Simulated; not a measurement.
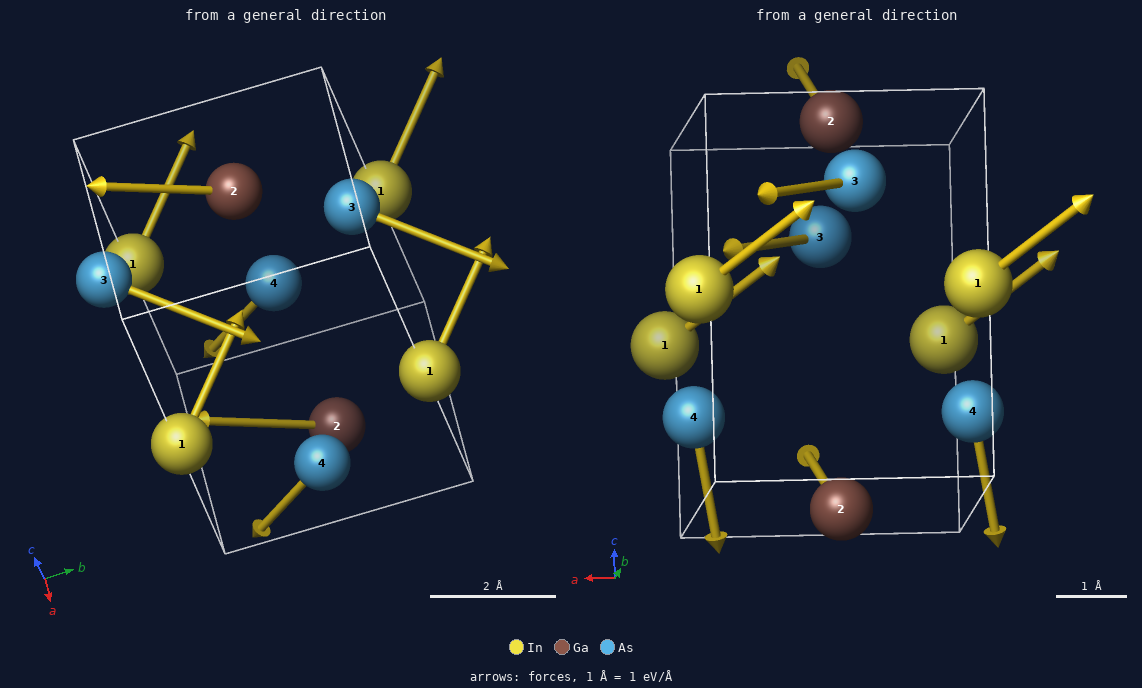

The crystal in a spheres-only representation, seen from two general directions. Thin lines show the simulation cell, with boundary atoms drawn in all their periodic places. The arrows are the computed forces on the atoms.

System: InGaAs2. Level of theory and settings: DFT PBE, scalar-relativistic, plane waves, PAW, E_cut = 420 eV, k-mesh 8×8×6, Gaussian smearing of 0.15 eV, no spin polarisation.

Is this an equilibrium geometry?

No. The atoms still feel forces of up to about 2.4 eV/Å, far above a usual threshold of 0.01 to 0.03 eV/Å.

Mean force by element?

Mean magnitudes: about In 2 eV/Å, Ga 2.4 eV/Å, As 2 eV/Å.

The initial geometry was a structure listed in the Materials Project. The cell was then strained or its atoms displaced on purpose. It was run through an electronic-structure code as a DFT input.

Timing: the PBE single point behind this (4 atoms in its input) took 60 s (wall time) on one thread of Arm Neoverse V1, with a peak memory of 0.71 GiB. The host was shared with other jobs. The program was a development build.
